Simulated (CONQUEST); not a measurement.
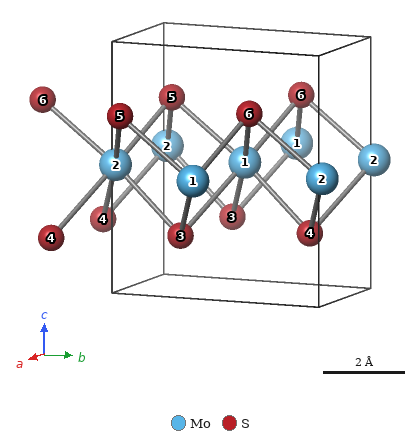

**Figure 1.** The structure as given in the input (ball-and-stick view of the cell of the calculation, seen slightly off an axis; bonded neighbours outside the cell are drawn too; atoms are numbered from 1 in the order of the input). Near neighbours in the crystal (not all of them lie inside the picture): Mo has 6 S at 2.34 to 2.58 Å; S has 3 Mo at 2.34 to 2.58 Å.

Converge calculation, with input and output: MoS2

- system: MoS2 (P1, 6 atoms in the cell)
- method: Kohn-Sham DFT of a periodic cell, PBE, PseudoDojo NC PBE, no spin polarisation (CONQUEST 1.3)

The structure derives from a Materials Project entry. It belongs to a series of runs on one base structure; here: basis = SZP.

## The input
```
IO.Title MoS2
IO.Coordinates coords.dat
IO.FractionalAtomicCoords T
IO.Iprint 2
IO.Iprint_init 1
General.NumberOfSpecies 2
General.PseudopotentialType hamann
AtomMove.TypeOfRun static
AtomMove.FullStress T
Grid.GridCutoff 120
DM.SolutionMethod diagon
Diag.MPMesh T
Diag.GammaCentred T
Diag.MPMeshX 6
Diag.MPMeshY 4
Diag.MPMeshZ 3
Diag.kT 0.00183747
minE.SCTolerance 1e-6
SC.MaxIters 100
IO.AtomChargeOutput T
%block ChemicalSpeciesLabel
1 95.940 Mo
2 32.070 S
%endblock
```

Command:
```bash
OMP_NUM_THREADS=1 Conquest
```

## Output
```
Simulation cell dimensions:     6.0990 a0 x    10.5638 a0 x    11.9288 a0

      Atomic coordinates (a0)
         Atom         X         Y         Z  Species
            1    2.8640    5.3826    6.0750        1
            2    5.9135    0.1007    6.0750        1
            3    0.0235    3.5123    2.9537        2
            4    3.0730    8.7942    2.9537        2
            5    2.8411    1.6470    8.9167        2
            6    5.8906    6.9289    8.9167        2

         Monkhorst-Pack mesh:   6 x   4 x   3 gamma-centred
        This calculation includes non-local pseudopotentials,
         with a maximum core radius of      7.91802317

    Job title: MoS2
    Job to be run: static calculation

    Ground state search:
      Support functions represented with PAO basis
      1:1 PAO to SF mapping
      Non-spin-polarised electrons
      Solving for the K matrix using diagonalisation
      Using Fermi-Dirac smearing

    Integration grid size:     32 x   60 x   60

    Integration grid spacing:  0.191 a0 x 0.176 a0 x 0.199 a0

    Number of species:  2
    --------------------------------------------------------
    |   #  mass (au)  Charge (e)  SF Rad (a0)  NSF  Label  |
    --------------------------------------------------------
    |   1     95.940      14.000        8.151   13  Mo     |
    |   2     32.070       6.000        6.362    9  S      |
    --------------------------------------------------------
          SCF tolerance:                 0.00000100
          SCF iterations:               100

    The functional used will be GGA PBE96

           radial cut-off to be used is taken to be max PAO cut-off radius for this species:    7.918023

           greatest ang. mom. for making density from PAOs:  2

           radial cut-off to be used is taken to be max PAO cut-off radius for this species:    6.083497

           greatest ang. mom. for making density from PAOs:  2
    Minimum blocs/proc is     1800. Maximum blocs/proc is     1800
    set_atom_dens: In set_atomic_density, electrons :      52.000000000000
 matrix_size & matrix_size_padH =           62          62

    Screened ion int: energy:    -144.864158069167 Ha

    new_SC_potl: Starting.  Tolerance:  0.10000E-05

    PulayMixSC: Starting Pulay mixing, A_up =  0.500 A_dn =  0.500
    PulayMixSC: Spin non-polarised calculation.
          Harris-Foulkes Energy            :      -184.875529375604373 Ha
          GroundState Energy (E-(1/2)TS)   :      -184.875939561055930 Ha
          Free Energy (E-TS)               :      -184.876349746507515 Ha
          DFT Total Energy                 :      -184.144764194473737 Ha
          Total number of electrons        :        52.000000000000128
    PulayMixSC: Pulay iteration     1 residual:              0.53726E-02
          Harris-Foulkes Energy            :      -185.327261325872257 Ha
          GroundState Energy (E-(1/2)TS)   :      -185.328162484751232 Ha
          Free Energy (E-TS)               :      -185.329063643630207 Ha
          DFT Total Energy                 :      -180.166734927057632 Ha
          Total number of electrons        :        52.000019430771289
    PulayMixSC: Pulay iteration     2 residual:              0.11376E-01
          Harris-Foulkes Energy            :      -184.770005124825218 Ha
          GroundState Energy (E-(1/2)TS)   :      -184.770383621732861 Ha
          Free Energy (E-TS)               :      -184.770762118640533 Ha
          DFT Total Energy                 :      -184.447086026534805 Ha
          Total number of electrons        :        52.000022251480239
    PulayMixSC: Pulay iteration     3 residual:              0.30031E-02
          Harris-Foulkes Energy            :      -184.720992839489384 Ha
          GroundState Energy (E-(1/2)TS)   :      -184.721340836141707 Ha
          Free Energy (E-TS)               :      -184.721688832794001 Ha
          DFT Total Energy                 :      -184.712738922736918 Ha
          Total number of electrons        :        52.000031379703351
    PulayMixSC: Pulay iteration     4 residual:              0.77109E-03
          Harris-Foulkes Energy            :      -184.719190681936936 Ha
          GroundState Energy (E-(1/2)TS)   :      -184.719564997160546 Ha
          Free Energy (E-TS)               :      -184.719939312384184 Ha
          DFT Total Energy                 :      -184.716747276765091 Ha
          Total number of electrons        :        52.000035868296656
    PulayMixSC: Pulay iteration     5 residual:              0.34970E-03
          Harris-Foulkes Energy            :      -184.719069001016663 Ha
          GroundState Energy (E-(1/2)TS)   :      -184.719448622167874 Ha
          Free Energy (E-TS)               :      -184.719828243319057 Ha
          DFT Total Energy                 :      -184.716723669655266 Ha
          Total number of electrons        :        52.000041032406550
    PulayMixSC: Pulay iteration     6 residual:              0.21484E-03
          Harris-Foulkes Energy            :      -184.718598731201183 Ha
          GroundState Energy (E-(1/2)TS)   :      -184.718982885434798 Ha
          Free Energy (E-TS)               :      -184.719367039668413 Ha
          DFT Total Energy                 :      -184.718368636452141 Ha
          Total number of electrons        :        52.000041453344608
    PulayMixSC: Pulay iteration     7 residual:              0.76663E-04
          Harris-Foulkes Energy            :      -184.718573596442326 Ha
          GroundState Energy (E-(1/2)TS)   :      -184.718954424078191 Ha
          Free Energy (E-TS)               :      -184.719335251714057 Ha
          DFT Total Energy                 :      -184.718563015736123 Ha
          Total number of electrons        :        52.000040140333411
    PulayMixSC: Pulay iteration     8 residual:              0.18718E-04
          Harris-Foulkes Energy            :      -184.718570423582946 Ha
          GroundState Energy (E-(1/2)TS)   :      -184.718952167346686 Ha
          Free Energy (E-TS)               :      -184.719333911110425 Ha
          DFT Total Energy                 :      -184.718570324310804 Ha
          Total number of electrons        :        52.000040321312319
    PulayMixSC: Pulay iteration     9 residual:              0.42975E-05
          Harris-Foulkes Energy            :      -184.718569880047284 Ha
          GroundState Energy (E-(1/2)TS)   :      -184.718951666206607 Ha
          Free Energy (E-TS)               :      -184.719333452365902 Ha
          DFT Total Energy                 :      -184.718569486975014 Ha
          Total number of electrons        :        52.000040890367039
    PulayMixSC: Pulay iteration    10 residual:              0.30471E-05
          Harris-Foulkes Energy            :      -184.718570536802872 Ha
          GroundState Energy (E-(1/2)TS)   :      -184.718952187790080 Ha
          Free Energy (E-TS)               :      -184.719333838777288 Ha
          DFT Total Energy                 :      -184.718570505081090 Ha
          Total number of electrons        :        52.000039656346161
    PulayMixSC: Pulay iteration    11 residual:              0.88752E-06
    PulayMixSC: Reached SCF tolerance of  0.88752E-06 after     11 iterations
      | Number of electrons      =        52.000040
      |* band energy as 2Tr[K.H] =       -42.268349940733088 Ha
      |  screened ion-ion energy =      -144.864158069167217 Ha
      |  Ha correction           =         2.215314613241514 Ha
      |  XC correction           =         0.198587455978926 Ha
      | GS Energy as E-(1/2)TS   =      -184.718952187790080 Ha
      | Free Energy as E-TS      =      -184.719333838777288 Ha
      |* Harris-Foulkes energy   =      -184.718570536802872 Ha
      |* DFT total energy        =      -184.718570505081090 Ha
      |  estimated accuracy      =        -0.000000031721783 Ha

    force: Forces on atoms (Ha/a0)
    force:  Atom   X              Y              Z
    force:     1   0.0022547523  -0.0131361463  -0.0325140375
    force:     2   0.0022547528  -0.0131361474  -0.0325140386
    force:     3  -0.0093280497  -0.0000205431   0.0041643861
    force:     4  -0.0093280496  -0.0000205413   0.0041643871
    force:     5   0.0070791647   0.0134027250   0.0282386978
    force:     6   0.0070791648   0.0134027267   0.0282386981

    force: Maximum force :        0.03251404(Ha/a0) on atom         2 in z direction
    force: Force Residual:        0.02808518 Ha/a0
    force: Total stress:         -3.08328127    -0.97761049    -3.63368652 GPa
                            -0.97761049    -0.54773853    -2.88265075
                            -3.63368652    -2.88265075    -4.71397875
    force: Average pressure:      2.78166618 GPa

    force: Finished force
    get_E_and_F: Change in energy during last step of electronic optimisation: -0.65676E-06

    BIBLIOGRAPHY: Please consider citing the following references in the conquest.bib file

    CONQUEST:         Bowler2002pt, Miyazaki2004, Nakata2020
    Basis:            Bowler2019
    DM:               Bowler:2006xr
    Pseudopotentials: Hamann2013, Bowler2019
    XC functional:    Perdew1996
```

## File coords.dat
```
    6.0990240991     0.0000000000     0.0000000000
    0.0000000000    10.5638196143     0.0000000000
    0.0000000000     0.0000000000    11.9288459328
6
  0.4695810000   0.5095310000   0.5092730000 1 T T T
  0.9695810000   0.0095310000   0.5092730000 1 T T T
  0.0038540000   0.3324810000   0.2476140000 2 T T T
  0.5038540000   0.8324810000   0.2476140000 2 T T T
  0.4658220000   0.1559130000   0.7474890000 2 T T T
  0.9658220000   0.6559130000   0.7474890000 2 T T T
```

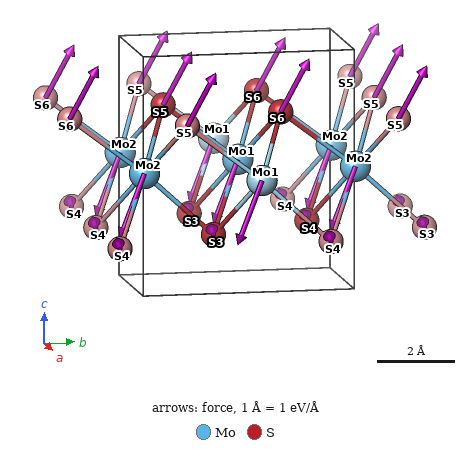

**Figure 2.** Forces on the atoms as pink arrows (ball-and-stick view of the cell of the calculation, seen slightly off an axis; neighbours outside the cell are drawn fainter; atoms are numbered from 1 in the order of the input). The largest act on Mo1, Mo2 (1.81 eV/Å); S5, S6 (1.65 eV/Å). The geometry is not a stationary point of this energy.

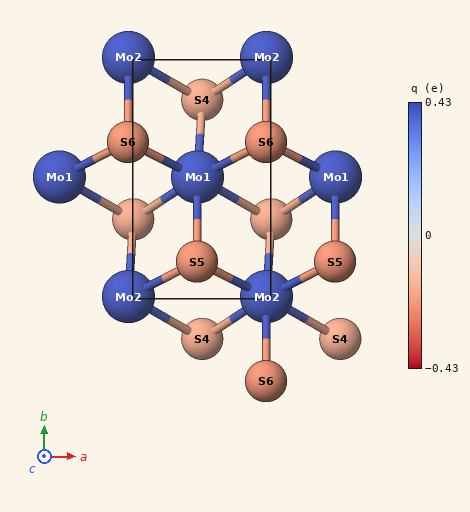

**Figure 3.** Mulliken charges, as the colour of each atom (ball-and-stick view of the cell of the calculation, along the c axis; bonded neighbours outside the cell are drawn too; atoms are numbered from 1 in the order of the input). By element: Mo +0.41 and S −0.22 to −0.19 e.

## Key numbers

| quantity | value |
| --- | --- |
| outcome | converged |
| space group (tolerance 0.01 Å) | P1 (1) |
| electrons treated | 52 |
| free energy | −5026.4691 eV |
| Fermi energy of the self-consistent step | −4.961 eV |
| gap on the k-point mesh | none (metallic) |
| pressure | 2.78 GPa |
| largest force (length of the vector) | 1.807 eV/Å |
| hardware | 1 thread of AMD EPYC (Zen 5), 16 GiB of memory available, shared host |
| wall time | 22 s |
| peak memory | 0.6 GiB |

## Remarks

Points of doubt noted for this run: small atomic basis.
